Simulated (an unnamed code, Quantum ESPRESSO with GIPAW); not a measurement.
# Ca₃SiO₅: the ⁴³Ca central transition at 11.7 and 23.5 T

Ca₃SiO₅ in the hexagonal space group P6₃mc. GIPAW with PBEsol, as programmed for Quantum ESPRESSO, gave the shielding tensors, after the atoms had been relaxed in the given cell. The field gradients at the nuclei come from a PBEsol calculation by the unnamed code on the same atoms. A straight line, fitted to 5 measured shifts of other solids with a scatter of 6.0 ppm, turns shielding into shift; the zero is Ca²⁺ in water. ⁴³Ca has spin 7/2. Drawn is its central transition under fast spinning, to second order in the quadrupolar coupling, with 0.46 ppm of broadening; dotted lines mark the isotropic shift.

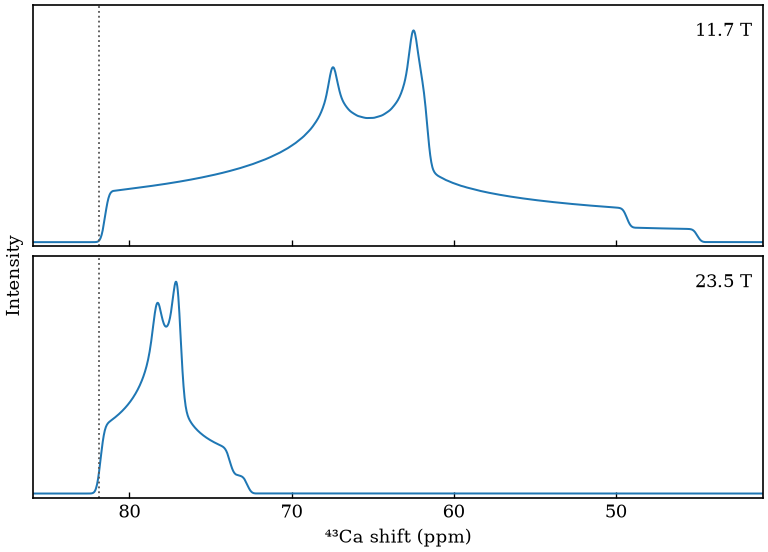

```
site               neighbours  atoms in the computed cell  shift (ppm)  C_Q (MHz)     η
  Ca  six O at 2.32 to 2.53 Å                           6         81.9       2.45  0.73
```

One site gives one such line: its steps and horns come from crystallites in all orientations, not from several sites. The second-order effect pulls the line to the right of its isotropic position, the centre of gravity of Ca by 15.9 ppm at 11.7 T and by 4.0 ppm at 23.5 T. In ppm it falls with the square of the field, so the width shrinks by the same factor, 4.0. The run says nothing on whether this crystal structure is the stable one.

Measured cost of this study's runs, whether or not they are used above (PBEsol, Ca3SiO5, 18 atoms, k-mesh 4×4×4), on shared hosts:

| program | run | cutoff | hardware | wall time |
| --- | --- | --- | --- | --- |
| unnamed code | SCF and fields at the nuclei | 420 eV | 4 threads of Arm Neoverse V1 | 4.8 s |

Each time is that of one step. Some steps read the files of earlier runs, which need not all be listed here.

[This study's Quantum ESPRESSO runs used a patched development version (8.0dev).]
